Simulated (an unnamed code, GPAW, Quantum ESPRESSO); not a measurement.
# Simulated XPS, UPS and emission spectra of MnS, part 2 of 7

Wanted: projected DOS of MnS, weighted into photoemission and X-ray emission spectra, at several levels of theory.

unnamed code, Quantum ESPRESSO 7.5 and GPAW 26.7.0; DFT, PBE, plane-wave PAW, default files, scalar-relativistic (the session's first sound run).

So far: Set-up; Self-consistent run, DOS and bands.

## (2) Self-consistent run, DOS and bands (continued)

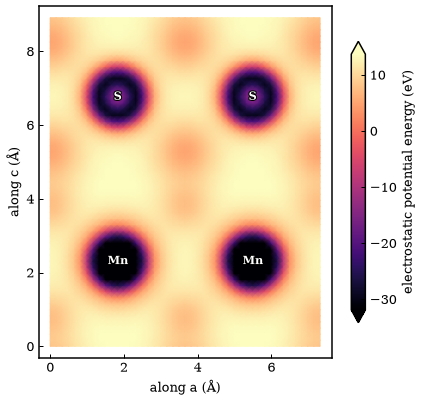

Electrostatic potential energy in the ac plane of the conventional cell at fractional y = 0.000, with atoms of Mn and S within 0.2 Å of it. With pseudopotentials it is smooth inside the atoms' cores, unlike the true potential. The map starts off the cell's origin, so that atoms lie inside it.

The spectra weight each projected shell by its atomic cross section (Dirac–Hartree–Slater) and angular factor, for unpolarised light with the analyser at 90° from the beam. Broadening, on top of any smearing of the DOS itself: a Gaussian of 0.35 eV and a Lorentzian of 0.2 eV plus 0.08 times the binding energy (full widths), Fermi edge at 300 K. Curves are cut 10 eV under the photon energy, above any shell that the free atom's threshold puts out of reach, or at the lower edge of the window: 11.2 eV at 21.2 eV, 16.3 eV at 60 eV, 16.3 eV at 100 eV, 16.3 eV at 1486.7 eV and 16.3 eV at 9251.7 eV. A star in tables and legends marks shells that hold the states left over by the projection (1.1 % of the filled ones), a stand-in for orbitals that the files don't project on. Dipole terms alone, which is rough above 3 keV; no background, satellites or final-state effects.

Share of each shell in the spectrum's area (%), by photon energy:

| shell | 21.2 eV | 60 eV | 100 eV | 1486.7 eV | 9251.7 eV |
| --- | --- | --- | --- | --- | --- |
| Mn 4s | 0.2 | 0.4 | 0.3 | 3.7 | 11.2 |
| Mn 3d | 43.5 | 83.1 | 79.7 | 29.3 | 2.7 |
| S 3s | 0.0 | 5.2 | 5.3 | 41.5 | 78.2 |
| S 3p | 56.2 | 11.3 | 14.7 | 25.3 | 7.7 |

Cross sections used, in Mb an electron:

| shell | 21.2 eV | 60 eV | 100 eV | 1486.7 eV | 9251.7 eV |
| --- | --- | --- | --- | --- | --- |
| Mn 4s | 0.060 | 0.045 | 0.025 | 3.0e-4 | 4.9e-6 |
| Mn 3d | 1.2 | 1.3 | 0.71 | 2.8e-4 | 1.6e-7 |
| S 3s | - | 0.19 | 0.12 | 9.8e-4 | 1.0e-5 |
| S 3p | 1.1 | 0.18 | 0.13 | 2.5e-4 | 5.0e-7 |

At the Fermi level the DOS is 0.94 states/eV a cell, and on the broadened curves Mn 3d holds 60 % of the total there.

## (3) With a Hubbard U

This step: DFT, PBE+U, plane-wave PAW, default files, scalar-relativistic (unnamed code).

Semilocal functionals spread d and f electrons too much; a Hubbard U localises them.

File input.yaml:

```yaml
crystal:
  lattice:
    - [1.8299960138, 1.0565486912, 2.9709202777]
    - [-1.8299960138, 1.0565486912, 2.9709202777]
    - [0.0, -2.1130973823, 2.9709202777]
  atoms:
    - { symbol: Mn, position: [0.0, 0.0, 0.0], spin: 4.0 }
    - { symbol: S, position: [0.5, 0.5, 0.5] }
magnetization:
  spin_polarized: true
kpoints:
  mp_grid: { grid: [14, 14, 14] }
  band_path:
    path:
      - [[0.0, 0.0, 0.0], [0.5, 0.5, 0.5], [0.749018, 0.250982, 0.5]]
      - [[0.5, -0.250982, 0.250982], [0.5, 0.0, 0.0], [0.0, 0.0, 0.0], [0.375491, -0.375491, 0.0]]
      - [[0.624509, 0.0, 0.375491], [0.5, 0.0, 0.5], [0.0, 0.0, 0.0]]
    npoints: 12
scf:
  occupations: { method: fermi_dirac, width: 0.05 }
  n_extra_bands: 8
hamiltonian:
  xc: pbe
  pseudopotentials: { kind: paw }
  hubbard: [{ species: Mn, l: d, u_eff: 3.9 }]
output:
  forces: true
  stress: true
  dos:
    projected: true
    de: 0.05
    e_range: [-30, 12]
    nscf_kmesh: { grid: [22, 22, 22] }
  fatbands: true
```

Run with:

```bash
$ dft run input.yaml --threads 2 --pin off --max-ram 6144MiB --backend cpu --events-out ev --progress --plain --runs-dir out
```

Numbers of over 12 decimals in the logs are rounded to 6 here.

The program printed:

```text
Mn: projections on atomic orbitals take those of the free atom [Ne] 3s2 3p6 3d5 4s2, of charge +0.00 (hamiltonian.pseudopotentials.projection_atoms); the dataset's partial waves leave at most 9.0e-7 of an orbital's norm unspanned inside its sphere
S: projections on atomic orbitals take those of the free atom [Ne] 3s2 3p4, of charge +0.00 (hamiltonian.pseudopotentials.projection_atoms); the dataset's partial waves leave at most 1.6e-7 of an orbital's norm unspanned inside its sphere
[...]
Crystal: 2 atoms, lattice volume = 34.465 Å³
Basis set: ecut = 420 eV, 645 PW (Γ), exchange–correlation on 50×50×50 points (8 copies of the dense FFT grid, shifted against one another)
Bands: 19, of which v1, the nominal top of the filled ones, is band 11 counted from 1 (10 counted from 0)
Symmetry: 12 space group operations
[...]
k-points: 288 of 2744
[...]
Starting moments: Σ|m| = 4 μB on 1 of 2 sites
[...]
SCF iter   1: F=—  HF=-4800.913820 eV  |F-HF|=—  |Δ(HF+E_count)|=         —  Δρ=8.99e-2 (↑8.99e-2 ↓2.42e-2)  dr2=2.18e0  dr2_m=7.55e-1  M=4.873 μB ∫|m|=4.873 μB  β_m=1.00  ethr=3.10e-3  ⟨swp⟩=4.4  Hψ=50108  notcnv=0
[...]
SCF iter   5: F=—  HF=-4801.005712 eV  |F-HF|=—  |Δ(HF+E_count)|=   7.57e-2  Δρ=1.24e-3 (↑5.35e-4 ↓1.24e-3)  dr2=3.51e-4  dr2_m=2.05e-4  M=5.000 μB ∫|m|=5.000 μB  β_m=0.30  ethr=2.41e-5  ⟨swp⟩=2.0  Hψ=20790  notcnv=0  defer=1027
[...]
spin-set hold released at iteration 5 (site moments contracting): the magnetisation degrees of freedom join the quasi-Newton model from the next iteration; the mixer history was flushed
SCF iter   6: F=—  HF=-4801.039816 eV  |F-HF|=—  |Δ(HF+E_count)|=   3.41e-2  Δρ=1.05e-3 (↑6.83e-4 ↓1.05e-3)  dr2=1.06e-4  dr2_m=2.22e-4  M=5.000 μB ∫|m|=5.000 μB  β_m=0.65  ethr=1.67e-6  ⟨swp⟩=2.1  Hψ=15519  notcnv=0  defer=1027
[...]
SCF iter  11: F=-4801.073436 eV  HF=-4801.073436 eV  |F-HF|=2.88e-9  |Δ(HF+E_count)|=   1.30e-9  Δρ=3.04e-6 (↑2.48e-6 ↓3.04e-6)  dr2=5.13e-10  dr2_m=2.33e-9  M=5.000 μB ∫|m|=5.000 μB  ethr=2.83e-10  ⟨swp⟩=1.7  Hψ=28373  notcnv=0
SCF 1 converged in 11 iterations: F = -4801.073436 eV  dr2 = 5.13e-10
[...]
NSCF: frozen V_eff on 87 k-points
[...]
SCF converged after 11 iterations
an eigenvalue changed by more than its tolerance at an iteration that met the thresholds in force, so the SCF went on 1 time: the last check found none over its tolerance
Magnetization: 5.0000 μB (13.0000 up, 8.0000 down)
Absolute magnetization: 5.0000 μB (∫|ρ↑−ρ↓|, with the PAW one-centre terms)
[...]
Per-site moments (μB) at R_I (Å): [(4.477641, 1.065478), (0.125422, 1.065478)]
Free energy (F): -4801.073436 eV
[...]
Internal energy: -4801.073431 eV  (E = F + TS)
E sigma→0 (E₀):  -4801.073434 eV
Entropy (-TS):   -0.000005 eV (-0.002 meV/atom)
Fermi energy:    11.027974 eV
[...]
--- Stress (GPa, compression-positive) ---
        7.331928       0.000000       0.000000
        0.000000       7.331928       0.000000
       -0.000000       0.000000       7.827746
  P = ⅓ Tr σ = 7.4972 GPa (74.972 kbar)
--- Band table (eV; the first three rows and the last of 576) ---
  k-point 0 ↑: bands = [... 7 lower, 5.0025, 5.1189, 5.1189, 9.0240, 9.0240, 9.0761, 12.6258, 19.2086, ... 4 higher]
  k-point 1 ↑: bands = [... 7 lower, 5.0027, 5.0826, 5.0838, 8.6666, 9.1088, 9.1530, 13.0060, 18.7149, ... 4 higher]
  k-point 2 ↑: bands = [... 7 lower, 4.8874, 5.1082, 5.1113, 7.9198, 9.3382, 9.3755, 13.7692, 17.9710, ... 4 higher]
  k-point 287 ↓: bands = [... 7 lower, 7.7779, 13.7068, 13.7068, 13.8359, 14.1286, 15.1229, 15.1229, 16.9376, ... 4 higher]
Occupation matrices written to <dir>
```

Wall time 40 s (2 threads of Arm Neoverse V1, shared host); peak memory 0.96 GiB; 77 s of CPU time.

Numbers from this step:

* free energy: -4801.0734 eV
* Fermi energy: 11.03 eV
* gap by band count: 0.7014 eV
* magnetization: 5.000 μB
* absolute magnetization: 5.000 μB
* site moments: 4.478, 0.1254 μB
* pressure: 7.497 GPa
* share of occupied states in no projected shell: 0.0103 of the occupied states in the window
* DOS at the Fermi level: 0 states/eV/cell

Electronic bands along the path, in eV, zero at the Fermi level; # counts the bands kept:

| point | up #6 | up #7 | up #8 | up #9 | down #4 | down #5 | down #6 | down #7 |
| --- | --- | --- | --- | --- | --- | --- | --- | --- |
| Γ | -2.00 | -2.00 | -1.95 | 1.60 | 1.39 | 1.39 | 1.59 | 1.59 |
| T | -4.61 | -0.41 | -0.41 | 2.46 | 2.68 | 2.68 | 2.81 | 3.10 |
| H2 | -4.34 | -4.34 | -3.40 | 3.86 | 1.93 | 2.29 | 2.29 | 2.53 |
| jump to H0 | -4.34 | -4.34 | -3.40 | 3.86 | 1.93 | 2.29 | 2.29 | 2.53 |
| L | -4.63 | -0.40 | -0.40 | 2.52 | 2.67 | 2.68 | 2.80 | 3.15 |
| Γ | -2.00 | -2.00 | -1.95 | 1.60 | 1.39 | 1.39 | 1.59 | 1.59 |
| S0 | -4.63 | -4.07 | -2.36 | 2.16 | 1.35 | 2.35 | 2.59 | 2.81 |
| jump to S2 | -4.63 | -4.07 | -2.36 | 2.16 | 1.35 | 2.35 | 2.59 | 2.81 |
| F | -4.58 | -3.73 | -3.68 | 0.47 | 0.31 | 1.85 | 1.90 | 2.95 |
| Γ | -2.00 | -2.00 | -1.95 | 1.60 | 1.39 | 1.39 | 1.59 | 1.59 |

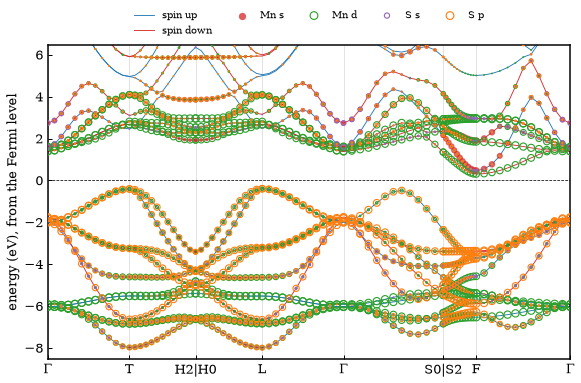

Electronic bands along the path; the two colours are the two spins; dots are coloured as in the legend, and their area grows with the weight.

The DOS has structure finer than the step of the table below, so its rows give means over 2 eV, whole bins alone (the curve runs from -16.3 to 9.28 eV). Peaks (eV: height): total -13.4: 4.05, -6.6: 5.59, -5.5: 7.03, 3.0: 5.28; Mn 3d -6.6: 4.10, -5.5: 5.98, -4.6: 1.26, 3.0: 4.60; S 3p -6.6: 1.40, -5.6: 1.42, -4.6: 1.08, -3.3: 2.14; Mn 4s -4.6: 0.233, 2.0: 0.264, 3.8: 0.311, 8.5: 0.201; S 3s -13.4: 3.57, -12.9: 1.85.

* holds the states left over by the projection beside any projected weight of its own. Table of DOS by E, zero at the Fermi level; means over each step; values in states/eV/cell:

| E (eV) | total | Mn 3d | S 3p | Mn 4s | S 3s | Mn 4p* |
| --- | --- | --- | --- | --- | --- | --- |
| -14 | 0.876 | 0.0373 | 0.00832 | 0.0990 | 0.727 | 0.00128 |
| -12 | 0.124 | 0.00586 | 5.0e-4 | 0.00206 | 0.115 | 1.3e-4 |
| -10 | 0 | 0 | 0 | 0 | 0 | 0 |
| -8 | 0.297 | 0.142 | 0.122 | 0.0297 | 0.00207 | 0.00113 |
| -6 | 2.62 | 1.91 | 0.613 | 0.0613 | 0.0225 | 0.0151 |
| -4 | 1.65 | 0.397 | 1.11 | 0.0741 | 0.0379 | 0.0289 |
| -2 | 0.808 | 0.130 | 0.631 | 0.0121 | 0.00910 | 0.0252 |
| 0 | 0.187 | 0.0626 | 0.105 | 0.00718 | 0.00101 | 0.0114 |
| 2 | 2.17 | 1.76 | 0.0719 | 0.160 | 0.0262 | 0.151 |
| 4 | 1.22 | 0.418 | 0.139 | 0.207 | 0.0363 | 0.415 |
| 6 | 1.25 | 0.0537 | 0.0731 | 0.117 | 0.0100 | 0.995 |
| 8 | 1.48 | 0.0520 | 0.0689 | 0.134 | 0.00744 | 1.22 |

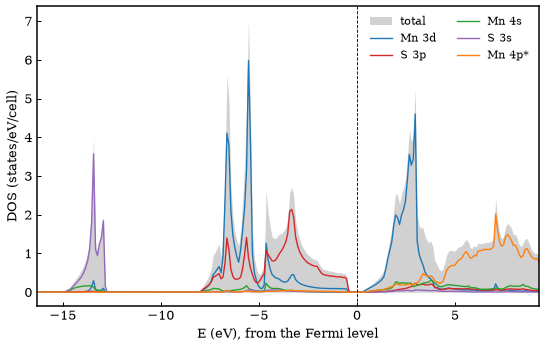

DOS against E.

Side by side:

| quantity | this run | base run | difference |
| --- | --- | --- | --- |
| DOS at the Fermi level (states/eV/cell) | 0 | 0.9402 | -0.940 |

## (4) With PBEsol

This step: DFT, PBEsol, plane-wave PAW, default files, scalar-relativistic (unnamed code).

The run is repeated with PBEsol on the same cell, to see how much the levels hang on the functional.

input.yaml, as its differences from that of step 3:

```diff
@@ -22,5 +22,4 @@
 hamiltonian:
-  xc: pbe
+  xc: pbesol
   pseudopotentials: { kind: paw }
-  hubbard: [{ species: Mn, l: d, u_eff: 3.9 }]
 output:
```

The program printed:

```text
[...]
Crystal: 2 atoms, lattice volume = 34.465 Å³
Basis set: ecut = 420 eV, 645 PW (Γ), exchange–correlation on 50×50×50 points (8 copies of the dense FFT grid, shifted against one another)
Bands: 19, of which v1, the nominal top of the filled ones, is band 11 counted from 1 (10 counted from 0)
Symmetry: 12 space group operations
[...]
k-points: 288 of 2744
[...]
Starting moments: Σ|m| = 4 μB on 1 of 2 sites
[...]
SCF iter   1: F=—  HF=-4754.221801 eV  |F-HF|=—  |Δ(HF+E_count)|=         —  Δρ=7.53e-2 (↑7.53e-2 ↓1.45e-2)  dr2=1.86e0  dr2_m=4.58e-1  M=4.472 μB ∫|m|=4.472 μB  β_m=0.30  ethr=3.10e-3  ⟨swp⟩=4.3  Hψ=49872  notcnv=0
[...]
SCF iter  11: F=-4754.444551 eV  HF=-4754.444551 eV  |F-HF|=1.81e-8  |Δ(HF+E_count)|=   6.58e-8  Δρ=5.81e-6 (↑2.31e-6 ↓5.81e-6)  dr2=2.32e-8  dr2_m=2.15e-9  M=4.574 μB ∫|m|=4.574 μB  ethr=2.00e-10  ⟨swp⟩=7.0  Hψ=45667  notcnv=0
SCF 1 converged in 11 iterations: F = -4754.444551 eV  dr2 = 2.32e-8
[...]
SCF converged after 11 iterations
Magnetization: 4.5737 μB (12.7869 up, 8.2131 down)
Absolute magnetization: 4.5738 μB (∫|ρ↑−ρ↓|, with the PAW one-centre terms)
[...]
Per-site moments (μB) at R_I (Å): [(4.094556, 1.065478), (0.128633, 1.065478)]
Free energy (F): -4754.444551 eV
[...]
Internal energy: -4754.436113 eV  (E = F + TS)
E sigma→0 (E₀):  -4754.440332 eV
Entropy (-TS):   -0.008438 eV (-4.219 meV/atom)
Fermi energy:    10.625356 eV
[...]
--- Stress (GPa, compression-positive) ---
       -6.983440       0.000000       0.000000
        0.000000      -6.983440       0.000000
        0.000000       0.000000      -6.530387
  P = ⅓ Tr σ = -6.8324 GPa (-68.324 kbar)
--- Band table (eV; the first three rows and the last of 576) ---
  k-point 0 ↑: bands = [... 7 lower, 7.2549, 7.3375, 7.3375, 8.6494, 8.6494, 8.6989, 12.3719, 19.0467, ... 4 higher]
  k-point 1 ↑: bands = [... 7 lower, 7.1378, 7.2876, 7.2938, 8.4077, 8.8679, 8.9052, 12.7414, 18.5441, ... 4 higher]
  k-point 2 ↑: bands = [... 7 lower, 6.7761, 7.3531, 7.3614, 8.0896, 9.3223, 9.3495, 13.5017, 17.7838, ... 4 higher]
  k-point 287 ↓: bands = [... 7 lower, 7.0876, 11.8120, 11.8120, 12.0108, 13.7728, 13.8466, 13.8466, 16.6636, ... 4 higher]
```

Wall time 34 s (2 threads); peak memory 0.77 GiB; 67 s of CPU time.

Numbers from this step:

* free energy: -4754.4446 eV
* energy at zero smearing: -4754.4403 eV
* smearing term TS: 0.008438 eV
* Fermi energy: 10.63 eV
* magnetization: 4.574 μB
* absolute magnetization: 4.574 μB
* site moments: 4.095, 0.1286 μB
* pressure: -6.832 GPa
* share of occupied states in no projected shell: 0.012 of the occupied states in the window
* DOS at the Fermi level: 0.9617 states/eV/cell

The electronic bands at the labelled points (eV, zero at the Fermi level; # counts the bands kept):

| point | up #6 | up #7 | up #8 | up #9 | down #4 | down #5 | down #6 | down #7 |
| --- | --- | --- | --- | --- | --- | --- | --- | --- |
| Γ | -1.96 | -1.96 | -1.91 | 1.76 | 0.15 | 0.15 | 0.18 | 0.26 |
| T | -2.40 | 0.50 | 0.50 | 2.62 | 1.20 | 1.20 | 1.40 | 3.16 |
| H2 | -2.62 | -2.35 | -2.04 | 4.18 | 0.90 | 0.91 | 1.13 | 1.45 |
| jump to H0 | -2.62 | -2.35 | -2.04 | 4.18 | 0.90 | 0.91 | 1.13 | 1.45 |
| L | -2.42 | 0.50 | 0.50 | 2.68 | 1.19 | 1.20 | 1.39 | 3.21 |
| Γ | -1.96 | -1.96 | -1.91 | 1.76 | 0.15 | 0.15 | 0.18 | 0.26 |
| S0 | -2.47 | -2.16 | -1.38 | 2.48 | 0.12 | 1.31 | 1.45 | 1.46 |
| jump to S2 | -2.47 | -2.16 | -1.38 | 2.48 | 0.12 | 1.31 | 1.45 | 1.46 |
| F | -2.65 | -2.65 | -2.15 | 0.79 | -1.02 | 0.71 | 1.45 | 1.45 |
| Γ | -1.96 | -1.96 | -1.91 | 1.76 | 0.15 | 0.15 | 0.18 | 0.26 |

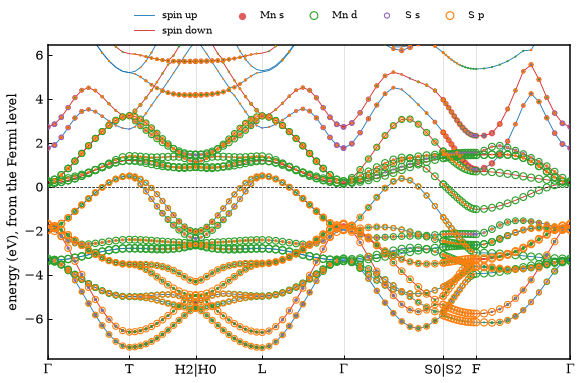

Electronic bands along the path; the two colours are the two spins; dots are coloured as in the legend, and their area grows with the weight.

The DOS has structure finer than the step of the table below, so its rows give means over 2 eV, whole bins alone (the curve runs from -16.3 to 9.53 eV). Peaks (eV: height): total -4.9: 3.68, -2.8: 6.07, -2.5: 5.44, 1.3: 5.26; Mn 3d -4.9: 1.76, -2.8: 5.65, -2.5: 4.42, 1.3: 4.73; S 3p -6.2: 1.30, -5.6: 1.62, -4.9: 1.83, -3.5: 2.13; S 3s -13.2: 2.77, -13.0: 2.16; Mn 4s -2.5: 0.217, 1.3: 0.222, 4.1: 0.360, 8.6: 0.204.

* holds the states left over by the projection beside any projected weight of its own. Table of DOS by E, zero at the Fermi level; means over each step; values in states/eV/cell:

| E (eV) | total | Mn 3d | S 3p | S 3s | Mn 4s | Mn 4p* |
| --- | --- | --- | --- | --- | --- | --- |
| -14 | 0.888 | 0.0282 | 0.00837 | 0.749 | 0.0980 | 0.00135 |
| -12 | 0.112 | 0.00601 | 4.2e-4 | 0.104 | 0.00164 | 1.3e-4 |
| -10 | 0 | 0 | 0 | 0 | 0 | 0 |
| -8 | 0.0208 | 0.00295 | 0.0133 | 1.5e-4 | 0.00437 | 4.7e-5 |
| -6 | 1.11 | 0.192 | 0.778 | 0.0189 | 0.106 | 0.0141 |
| -4 | 2.08 | 0.896 | 1.12 | 0.00933 | 0.0207 | 0.0290 |
| -2 | 1.90 | 1.41 | 0.401 | 0.0269 | 0.0385 | 0.0204 |
| 0 | 1.17 | 0.858 | 0.233 | 0.00845 | 0.0139 | 0.0576 |
| 2 | 1.83 | 1.45 | 0.152 | 0.0292 | 0.120 | 0.0754 |
| 4 | 0.794 | 0.0484 | 0.0967 | 0.0317 | 0.240 | 0.377 |
| 6 | 1.21 | 0.0340 | 0.0695 | 0.00975 | 0.125 | 0.969 |
| 8 | 1.51 | 0.0369 | 0.0668 | 0.00765 | 0.134 | 1.26 |

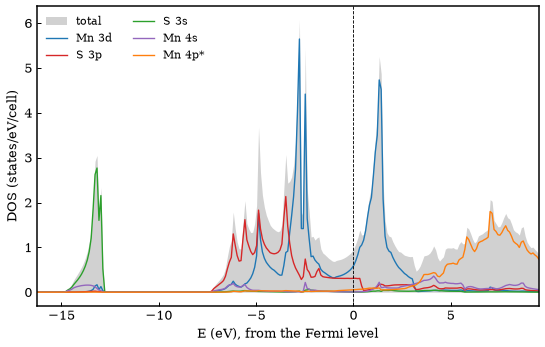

DOS, plotted against E.

This run's widths, added to any smearing of the DOS itself: Gaussian 0.6 eV, Lorentzian 0.1 eV. Table of intensity by binding energy, zero at the Fermi level; values in % of the maximum within 13 eV:

| binding energy (eV) | 21.2 eV | 150 eV | 1486.7 eV | 5950 eV | 9251.7 eV |
| --- | --- | --- | --- | --- | --- |
| 0 | 15.0 | 10.2 | 6.70 | 1.29 | 0.915 |
| 2 | 46.2 | 38.3 | 25.4 | 7.30 | 6.29 |
| 4 | 73.2 | 29.0 | 25.1 | 5.41 | 3.83 |
| 6 | 60.7 | 15.4 | 22.3 | 10.1 | 9.43 |
| 8 | 0.775 | 0.303 | 0.391 | 0.206 | 0.195 |
| 10 | 0.223 | 0.132 | 0.314 | 0.255 | 0.252 |
| 12 | - | 0.325 | 1.96 | 1.94 | 1.94 |
| 14 | - | 5.57 | 43.3 | 44.7 | 45.2 |
| 16 | - | 0.0791 | 0.426 | 0.419 | 0.421 |

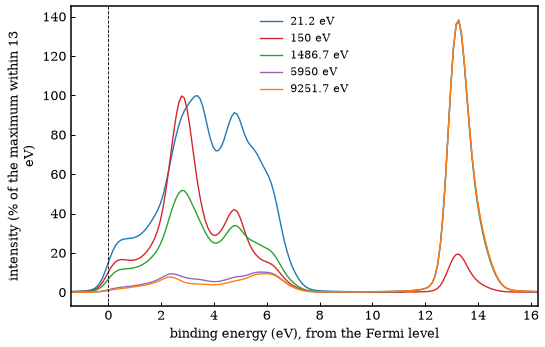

Intensity, plotted against binding energy.

Spectra as before, but with a recipe of its own (widths, and in some runs the light), which changes peak heights and what is resolved: Gaussian 0.6 eV, Lorentzian 0.1 eV plus 0 times the binding energy, linear light, analyser at 0°, Fermi edge at 300 K; some photon energies differ too.

Side by side:

| quantity | this run | base run | difference |
| --- | --- | --- | --- |
| DOS at the Fermi level (states/eV/cell) | 0.9617 | 0.9402 | 0.0215 |

[end of part 2 of 7]

[Logs are printed without paths, hosts, clocks, repeated set-up lines and the standing remarks that a program may print on its own settings, such as how far it seeks lower states.]

[Hosts, paths, dates, database ids (printed as entryN), source tags and the programs' standing remarks are cut or masked in the printed files.]

[Maps of the electrostatic potential energy from the unnamed code leave out the sawtooth potential of an applied field or a dipole correction, so their vacuum need not be flat; work functions include it.]

[Peak lists hold at most the 14 tallest peaks of each spectrum; further lines can be left out.]
